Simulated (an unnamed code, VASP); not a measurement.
# HfS2: VASP beside the unnamed code, part 2 of 2

Wanted: the spread between two codes on one cell, functional and k mesh.

VASP 6.6.1 and the unnamed code.

So far: Set-up; VASP: band structure, PBE0.

### 3. The unnamed code: band structure, PBE0

Level of this step: the unnamed code beside VASP: Kohn-Sham DFT, plane waves, PBE0 (unnamed code).

The unnamed code runs on its default PAW (the set named soft_2) files.

The same cell, functional, mesh and smearing now go to the unnamed code, which takes its cutoff from its data sets.

input.yaml

```yaml
crystal:
  lattice:
    - [3.6349998516, 0.0, 0.0]
    - [-1.8174999258, 3.1480022142, 0.0]
    - [0.0, 0.0, 5.837]
  atoms:
    - { symbol: Hf, position: [0.0, 0.0, 0.0] }
    - { symbol: S, position: [0.3333333333, 0.6666666667, 0.23604795] }
    - { symbol: S, position: [0.6666666667, 0.3333333333, 0.76395205] }
hamiltonian:
  xc: pbe0
  pseudopotentials: { kind: paw }
kpoints:
  mp_grid: { grid: [5, 5, 3] }
  band_path:
    path:
      - [0.0, 0.0, 0.0]
      - [0.11111, 0.0, 0.0]
      - [0.44444, 0.0, 0.0]
      - [0.38889, 0.22222, 0.0]
      - [0.18519, 0.18519, 0.0]
      - [0.0, 0.0, 0.11111]
      - [0.0, 0.0, 0.5]
      - [0.44444, 0.0, 0.5]
      - [0.5, 0.0, 0.5]
      - [0.38889, 0.22222, 0.5]
      - [0.18519, 0.18519, 0.5]
      - [0.5, 0.0, 0.38889]
      - [0.33333, 0.33333, 0.0]
      - [0.33333, 0.33333, 0.5]
    npoints: 1
scf:
  occupations: { method: gaussian, width: 0.03 }
  n_extra_bands: 7
output:
  forces: true
  stress: true
  eigenvalues: true
  write_density: true
  write_potential: true
  elf: true
  volumetric_format: npy
```

Run with:

```sh
dft run input.yaml --threads 4 --pin off --max-ram 9216MiB --backend cpu --events-out ev --progress --plain --runs-dir out
```

Numbers of over 12 decimals in the logs are rounded to 6 here.

The log of the run:

```text
Warning: output.stress: scf.convergence.dr2_threshold = 1e-7 eV (the SCF's general default) is looser than the 3e-10 eV advised for a printed stress (1e-10 eV for each atom of the cell: 3). What an SCF threshold leaves in a stress goes as its square root, and in the free energy as the threshold itself, and one threshold admits the most on a small cell: [figures from the program's tests cut] Set scf.convergence.dr2_threshold to 3e-10 eV or tighter. The threshold is an SCF's pass mark: one that does not reach it within its budget of iterations ends unconverged, or closes short of it on a stop that the run arms, and scf.convergence.dr2_threshold's page says what that costs each kind of run
Warning: output.stress: scf.exx.energy_threshold = 1e-6 eV is looser than the 3e-8 eV advised for a stress under a hybrid functional (1e-8 eV for each atom of the cell: 3). Every SCF of the exchange loop can meet its threshold on dr2 while the loop round them stops early: no threshold on dr2 bounds what that leaves in the stress. Set scf.exx.energy_threshold to 3e-8 eV or tighter. The threshold is the loop's pass mark: a loop that does not reach it within its budget of cycles ends unconverged, and scf.exx.energy_threshold's page has the law
scf.n_extra_bands = 7 over 19 filled bands (N_el = 38.0): the run solves 26 bands
Engine: dft, aarch64-unknown-linux-gnu
Pseudopotentials: kind: paw
Pseudopotential: Hf, paw, valence charge 26, recommended cutoff 420 eV (normal), Hf.paw
Pseudopotential: S, paw, valence charge 6, recommended cutoff 420 eV (normal), S.paw
Functional definition: PBE0
  parameter a = 0.25
  parameter kappa = 0.804
  parameter beta = 0.066725
  exchange = (1 - a)*pbe_x(kappa = kappa, mu = beta*pi^2/3) + a*exact_x
  correlation = pbe_c(beta = beta)
Crystal: 3 atoms, lattice volume = 66.793 Å³
Basis set: ecut = 420 eV, 1315 PW (Γ), exchange–correlation on 50×50×80 points (8 copies of the dense FFT grid, shifted against one another)
Bands: 26, of which v1, the nominal top of the filled ones, is band 19 counted from 1 (18 counted from 0)
Symmetry: 12 space group operations
Space group: P-3m1 (ITA 164), of the structure as read, at distance tolerance 4.1e-5 Å
k-points: 12 of 75
Non-local potential: Hf, projectors of the file, l = 0: 3, l = 1: 2, l = 2: 2, l = 3: 3
Non-local potential: S, projectors of the file, l = 0: 2, l = 1: 2, l = 2: 2
PAW form: soft (Blöchl's): semilocal exchange-correlation on the pseudo side does not see the compensation charge
PAW frozen core: Hf, regenerated for the run's functional, and the local potential with it (the file was generated under x = pbe(κ = 0.804, μ = 0.219515), c = pbe(β = 0.066725))
PAW frozen core: S, regenerated for the run's functional, and the local potential with it (the file was generated under x = pbe(κ = 0.804, μ = 0.219515), c = pbe(β = 0.066725))
PAW one-centre angular grid: Hf, 590 points (default); XC on 64 Gauss nodes
PAW one-centre angular grid: S, 110 points (default); XC on 64 Gauss nodes
Initial density: superposition of atomic densities (neutral atoms: chi_scale 0, normalization atom), corrected by the library's trained network
Initial wavefunctions: pseudopotential atomic-orbital guess
Functional: x = pbe(κ = 0.804, μ = 0.219515), c = pbe(β = 0.066725), warm-up for x = 0.75 pbe(κ = 0.804, μ = 0.219515) + 0.25 exact, c = pbe(β = 0.066725)
SCF iter   1: F=—  HF=-17530.080207 eV  |F-HF|=—  |Δ(HF+E_count)|=         —  Δρ=1.64e-3  dr2=1.21e-3  ethr=1.77e-3  ⟨swp⟩=9.4  Hψ=1364  notcnv=0
preconditioner: auto → none  [insulator: Δε(μ)=1.258 eV  Ē_g=13.360 eV  σ=0.030 eV  W_gap=1.00  n_scr=22 (ndim 8)  ℏωp=24.9 eV  f_vac=0.089  D(μ)=0.00/eV (n_scr^D=0)]
SCF iter   2: F=—  HF=-17530.080031 eV  |F-HF|=—  |Δ(HF+E_count)|=   1.77e-4  Δρ=8.37e-4  dr2=7.98e-4  ethr=3.18e-6  ⟨swp⟩=4.7  Hψ=1116  notcnv=0  defer=4
SCF iter   3: F=—  HF=-17530.079972 eV  |F-HF|=—  |Δ(HF+E_count)|=   5.81e-5  Δρ=5.69e-4  dr2=1.70e-4  ethr=2.10e-6  ⟨swp⟩=3.1  Hψ=657  notcnv=0  defer=1
SCF iter   4: F=-17530.080143 eV  HF=-17530.080117 eV  |F-HF|=2.60e-5  |Δ(HF+E_count)|=   1.44e-4  Δρ=2.27e-4  dr2=1.88e-5  ethr=4.47e-7  ⟨swp⟩=3.1  Hψ=605  notcnv=0  defer=1
SCF 1 stopped early in 4 iterations: F = -17530.080143 eV  dr2 = 1.88e-5
  greatest PAW one-centre occupation: 0.999 electrons in one spin orbital (limit 2), on the Hf atom at site 0 (counted from 0), in its partial waves of l = 0
Initial density: handed on by an earlier stage of this run
Initial wavefunctions: those handed on with the density
Functional: x = 0.75 pbe(κ = 0.804, μ = 0.219515) + 0.25 exact, c = pbe(β = 0.066725)
Frozen-core exchange: fock
SCF iter   1: F=—  HF=-17529.916601 eV  |F-HF|=—  |Δ(HF+E_count)|=         —  Δρ=6.28e-3  dr2=5.18e-2  ethr=4.95e-7  ⟨swp⟩=10.1  Hψ=1713  notcnv=0
preconditioner: auto → none  [insulator: Δε(μ)=2.900 eV  Ē_g=17.222 eV  σ=0.030 eV  W_gap=1.00  n_scr=22 (ndim 8)  ℏωp=24.9 eV  f_vac=0.090  D(μ)=0.00/eV (n_scr^D=0)]
SCF iter   2: F=—  HF=-17529.863413 eV  |F-HF|=—  |Δ(HF+E_count)|=   5.32e-2  Δρ=3.77e-3  dr2=1.64e-2  ethr=4.95e-7  ⟨swp⟩=5.0  Hψ=1292  notcnv=0
SCF iter   3: F=—  HF=-17529.859976 eV  |F-HF|=—  |Δ(HF+E_count)|=   3.44e-3  Δρ=1.57e-3  dr2=5.20e-3  ethr=4.95e-7  ⟨swp⟩=4.6  Hψ=1068  notcnv=0
SCF iter   4: F=—  HF=-17529.879582 eV  |F-HF|=—  |Δ(HF+E_count)|=   1.96e-2  Δρ=1.33e-3  dr2=1.74e-3  ethr=4.95e-7  ⟨swp⟩=4.5  Hψ=1037  notcnv=0
SCF iter   5: F=—  HF=-17529.878600 eV  |F-HF|=—  |Δ(HF+E_count)|=   9.82e-4  Δρ=5.59e-4  dr2=2.04e-4  ethr=4.95e-7  ⟨swp⟩=3.0  Hψ=761  notcnv=0
SCF iter   6: F=—  HF=-17529.878803 eV  |F-HF|=—  |Δ(HF+E_count)|=   2.03e-4  Δρ=3.29e-4  dr2=8.36e-5  ethr=3.51e-7  ⟨swp⟩=3.8  Hψ=792  notcnv=0
SCF iter   7: F=-17529.878760 eV  HF=-17529.878763 eV  |F-HF|=3.60e-6  |Δ(HF+E_count)|=   3.95e-5  Δρ=1.02e-4  dr2=8.44e-6  ethr=1.55e-7  ⟨swp⟩=3.0  Hψ=686  notcnv=0
SCF 2 stopped early in 7 iterations: F = -17529.878760 eV  dr2 = 8.44e-6
  Residual-converged pass: ⟨swp⟩=4.0  Hψ=837  notcnv=0  max |occ|·‖R‖ = 6.5e-6 eV (tolerance 6.7e-6 eV)  dr2=8.46e-6  dr2_onsite=3.50e-7  max |Δocc| = 0.0e0
  greatest PAW one-centre occupation: 1.002 electrons in one spin orbital (limit 2), on the Hf atom at site 0 (counted from 0), in its partial waves of l = 0
hybrid outer 1: dexx = +2.255e-2 eV, tail = 1.26e-3 eV
Frozen-core exchange: fock
SCF iter   1: F=—  HF=-17529.878616 eV  |F-HF|=—  |Δ(HF+E_count)|=         —  Δρ=1.05e-4  dr2=1.02e-5  ethr=1.66e-5  ⟨swp⟩=2.8  Hψ=636  notcnv=0
preconditioner: auto → none  [insulator: Δε(μ)=2.819 eV  Ē_g=16.971 eV  σ=0.030 eV  W_gap=1.00  n_scr=22 (ndim 8)  ℏωp=24.9 eV  f_vac=0.091  D(μ)=0.00/eV (n_scr^D=0)]
iter 2 solved again at ethr=1.06e-9 eV; its pass at ethr=2.43e-8 eV (dr2=4.03e-7 eV) is discarded
SCF iter   2: F=—  HF=-17529.878617 eV  |F-HF|=—  |Δ(HF+E_count)|=   8.18e-7  Δρ=4.13e-5  dr2=9.28e-7  ethr=1.06e-9  ⟨swp⟩=2.7  Hψ=1396  notcnv=0  defer=8
SCF iter   3: F=—  HF=-17529.878620 eV  |F-HF|=—  |Δ(HF+E_count)|=   2.90e-6  Δρ=2.08e-5  dr2=6.18e-7  ethr=1.06e-9  ⟨swp⟩=4.2  Hψ=896  notcnv=0
SCF iter   4: F=—  HF=-17529.878620 eV  |F-HF|=—  |Δ(HF+E_count)|=   2.59e-7  Δρ=4.02e-6  dr2=2.06e-8  ethr=1.06e-9  ⟨swp⟩=3.0  Hψ=692  notcnv=0
SCF iter   5: F=—  HF=-17529.878620 eV  |F-HF|=—  |Δ(HF+E_count)|=   5.96e-8  Δρ=2.60e-6  dr2=7.29e-9  ethr=2.24e-11  ⟨swp⟩=4.5  Hψ=1013  notcnv=0  defer=2
SCF iter   6: F=-17529.878620 eV  HF=-17529.878620 eV  |F-HF|=7.28e-12  |Δ(HF+E_count)|=   3.19e-9  Δρ=1.91e-7  dr2=3.36e-10  ethr=1.32e-11  ⟨swp⟩=3.0  Hψ=711  notcnv=0
SCF 3 converged in 6 iterations: F = -17529.878620 eV  dr2 = 3.36e-10
  Residual-converged pass: ⟨swp⟩=3.0  Hψ=604  notcnv=0  max |occ|·‖R‖ = 5.4e-7 eV (tolerance 5.4e-7 eV)  dr2=3.35e-10  dr2_onsite=1.05e-11  max |Δocc| = 0.0e0
hybrid outer 2: dexx = +3.541e-6 eV, tail = 1.71e-7 eV, Δε = 7.92e-3 eV (about 3.59e-4 eV left of the loop's levels), ΔF = 1.97e-2 eV/Å (tail 4.13e-3)
Frozen-core exchange: fock
SCF iter   1: F=—  HF=-17529.878620 eV  |F-HF|=—  |Δ(HF+E_count)|=         —  Δρ=3.39e-6  dr2=2.74e-9  ethr=2.25e-9  ⟨swp⟩=5.4  Hψ=710  notcnv=0
preconditioner: auto → none  [insulator: Δε(μ)=2.820 eV  Ē_g=16.973 eV  σ=0.030 eV  W_gap=1.00  n_scr=22 (ndim 8)  ℏωp=24.9 eV  f_vac=0.091  D(μ)=0.00/eV (n_scr^D=0)]
SCF iter   2: F=-17529.878620 eV  HF=-17529.878620 eV  |F-HF|=2.49e-9  |Δ(HF+E_count)|=   1.52e-9  Δρ=1.29e-6  dr2=1.53e-9  ethr=6.26e-12  ⟨swp⟩=4.0  Hψ=870  notcnv=0
SCF 4 converged in 2 iterations: F = -17529.878620 eV  dr2 = 1.53e-9
  Residual-converged pass: ⟨swp⟩=2.7  Hψ=556  notcnv=0  max |occ|·‖R‖ = 7.7e-7 eV (tolerance 8.1e-7 eV)  dr2=1.53e-9  dr2_onsite=4.27e-9  max |Δocc| = 0.0e0
hybrid outer 3: dexx = +1.923e-9 eV, tail = 1.19e-8 eV, Δε = 1.49e-4 eV (about 8.11e-5 eV left of the loop's levels), ΔF = 8.68e-5 eV/Å (tail 3.96e-4)
NSCF: frozen V_eff on 14 k-points
hybrid SCF converged: 3 outer / 15 inner (+4 warm-up), last move |dexx| = 1.92e-9 eV, tail = 1.19e-8 eV
Stability not checked: this state was not tested for a lower state beside it, because the functional holds exact exchange (a hybrid, or Hartree-Fock), whose exchange loop this test does not read (fock_operator; see scf.lower_state_search)
Free energy (F): -17529.878620 eV
Frozen-core exchange: fock
Harris-Foulkes:  -17529.878620 eV  (|F-HF|=2.49e-9)
Internal energy: -17529.878620 eV  (E = F + TS)
E sigma→0 (E₀):  -17529.878620 eV
Fermi energy:    9.592483 eV
--- Per-component energies (eV) ---
  E_band       = -314.771034
  E_kinetic    = 632.551905
  E_local      = -8246.457841  (includes V_loc(G=0)·N_el)
  E_nonlocal   = -1201.253806
  E_hartree    = 3804.197113
  E_xc         = -379.583675
  E_vxc        = -340.044145  (∫ρ·V_xc dr)
  E_exx        = -153.778339  (= α·E_x^exact, valence–valence)
  E_paw        = -8074.640745  (= ΣΔE_a)
  E_vpaw       = 1539.596913  (= ΣTr[D̂ρ^β])
  E_aug_tail   = 0.000002  (compensation charges beyond the density's cutoff)
  E_ewald      = -3911.850431
  E_core_change = 0.937197  (= ΣΔE_core)
  E_smearing   = -0.000000  (= −TS)
  E_closure    = 0.000000  (closes the sum)
  Σ components = -17529.878620   (vs F -17529.878620, Δ=0.00e0)
--- Forces (eV/Å), atoms counted from 1 ---
  atom   1  Hf    -0.00000000     0.00000000     0.00000000
  atom   2  S     -0.00000000    -0.00000000     0.71185761
  atom   3  S      0.00000000     0.00000000    -0.71185761
  max |Σ_I F_I| component: 7.36e-30 eV/Å
--- Stress (GPa, compression-positive) ---
        4.251377       0.000000      -0.000000
       -0.000000       4.251377       0.000000
       -0.000000       0.000000       6.190643
  P = ⅓ Tr σ = 4.8978 GPa (48.978 kbar)
--- Band table (eV; the first three rows and the last of 12) ---
  k-point 0: bands = [... 15 lower, 4.7102, 8.0260, 8.0260, 8.1826, 11.7256, 11.7256, 12.7433, 15.5885, ... 3 higher]
  k-point 1: bands = [... 15 lower, 4.7371, 6.8243, 7.9331, 7.9331, 11.6905, 11.6905, 12.9422, 15.8763, ... 3 higher]
  k-point 2: bands = [... 15 lower, 4.9705, 5.8156, 7.1684, 8.0411, 11.5991, 12.8322, 13.3355, 15.1421, ... 3 higher]
  k-point 11: bands = [... 15 lower, 4.9374, 5.4761, 5.9940, 6.5808, 12.0033, 13.5937, 13.8277, 15.6188, ... 3 higher]
```

Wall time 39 s (4 threads of Arm Neoverse V2, shared host); peak memory 1 GiB.

The column dr2 measures how far the density is from self-consistency, as an energy; F and HF (Harris–Foulkes) agree once it is small.

### 4. Differences

Known differences besides the PAW data sets themselves: exact exchange at q = 0 is treated differently, which shows on coarse meshes; VASP keeps PBE cores, the unnamed code makes them for the functional; the data sets hold 38 valence electrons in the unnamed code (default PAW (the set named soft_2) files) and 22 in VASP; the cutoff is 420 eV in the unnamed code and 350 eV in VASP; VASP takes a coarser grid for exact exchange (PRECFOCK = Fast). Total energies have different zeros and are not compared.

The two programs side by side:

```tsv
quantity	unnamed code	VASP	difference
gap over the path points (eV)	2.684	2.666	+0.019
```

Forces (eV/Å; atoms numbered as in POSCAR):

```tsv
atom	unnamed code x, y, z	VASP x, y, z
Hf1	0.000, 0.000, 0.000	0.000, 0.000, 0.000
S2	0.000, 0.000, 0.712	0.000, 0.000, 0.566
S3	0.000, 0.000, -0.712	0.000, 0.000, -0.566
```

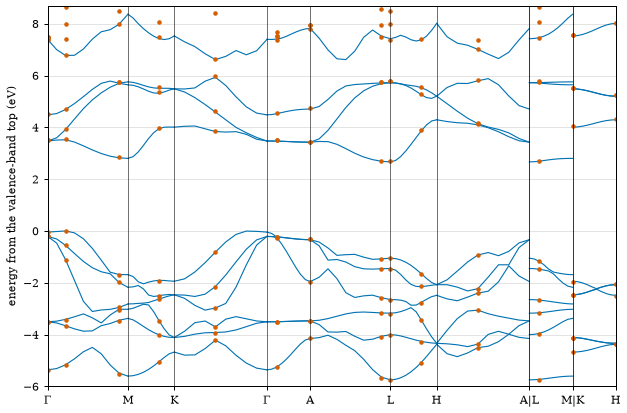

Bands from VASP (lines) and levels from the unnamed code (dots). Dots without a line are higher empty bands that the VASP plot leaves out.

Levels at points of the path, from each program's valence-band top (eV; 4 filled, then empty):

```tsv
k (reciprocal lattice)	unnamed code	VASP
0.000 0.000 0.000	-3.52 -0.20 -0.20 -0.05 3.50 3.50 4.51	-3.51 -0.21 -0.21 -0.04 3.47 3.47 4.48
0.111 0.000 0.000	-3.42 -1.11 -0.56 0.00 3.54 3.95 4.72	-3.41 -1.11 -0.56 0.00 3.52 3.91 4.69
0.444 0.000 0.000	-3.03 -2.95 -1.99 -1.68 2.84 5.75 5.75	-3.02 -2.95 -1.99 -1.68 2.82 5.70 5.71
0.389 0.222 0.000	-3.47 -2.63 -2.50 -1.92 3.97 5.35 5.54	-3.45 -2.63 -2.50 -1.91 3.94 5.32 5.51
0.185 0.185 0.000	-3.71 -2.98 -2.15 -0.81 3.87 4.62 5.98	-3.70 -2.97 -2.14 -0.81 3.84 4.59 5.93
0.000 0.000 0.111	-3.51 -0.25 -0.22 -0.22 3.49 3.49 4.56	-3.50 -0.25 -0.23 -0.23 3.47 3.47 4.53
0.000 0.000 0.500	-3.48 -1.96 -0.33 -0.33 3.45 3.45 4.74	-3.47 -1.95 -0.34 -0.34 3.43 3.43 4.71
0.444 0.000 0.500	-3.18 -2.58 -1.46 -1.08 2.71 5.74 5.76	-3.17 -2.58 -1.46 -1.08 2.69 5.69 5.72
0.500 0.000 0.500	-3.19 -2.65 -1.45 -1.05 2.68 5.77 5.78	-3.17 -2.65 -1.45 -1.05 2.67 5.72 5.72
0.389 0.222 0.500	-3.45 -2.77 -2.14 -1.65 3.89 5.29 5.57	-3.44 -2.75 -2.15 -1.65 3.86 5.26 5.53
```

The forces differ by 69 meV/Å r.m.s., which is 25.7 % of the r.m.s. force of 0.27 eV/Å (both taken over all components). Among the levels compared (up to four filled and three empty ones at each point), filled levels agree within 16 meV and empty ones within 54 meV.

### 5. What moves the difference

The difference is large enough to ask for its cause, so further runs change the set-up of one program at a time, as the table lists.

```tsv
run	r.m.s. force difference (% of the r.m.s. force)
as above	26
cores kept as stored, as VASP does	25
The unnamed code's larger PAW set (cutoff 620 eV)	27
norm-conserving potentials (cutoff 789 eV)	32
```

Wall times of the further runs, in the table's order: the unnamed code 37 s, the unnamed code 2.4 min and the unnamed code 40 s, on 4 threads of Arm Neoverse V2, shared host.

### 6. Outcome

- r.m.s. force difference (band structure, PBE0): 26 % of the r.m.s. force

What this shows: The r.m.s. force difference is 26 % of the r.m.s. force (band structure, PBE0), beyond the 3 % picked in this series as the mark of a large difference. For band structure, PBE0: no further run halves the r.m.s. force difference; only the unnamed code's side was varied, and the unnamed code's runs with other potentials lie closer to each other than to VASP, which for this quantity points to VASP's side; this was not tested here. Differences of this kind measure data sets and numerical settings, not the functional's error against experiment.

[Lines on the potential files, build, host, timing and source positions are cut from VASP's logs without a mark.]

[Logs are printed without paths, hosts, clocks, repeated set-up lines and the standing remarks that a program may print on its own settings, such as how far it seeks lower states.]

[Hosts, paths, dates, database ids (printed as entryN), source tags and the programs' standing remarks are cut or masked in the printed files.]
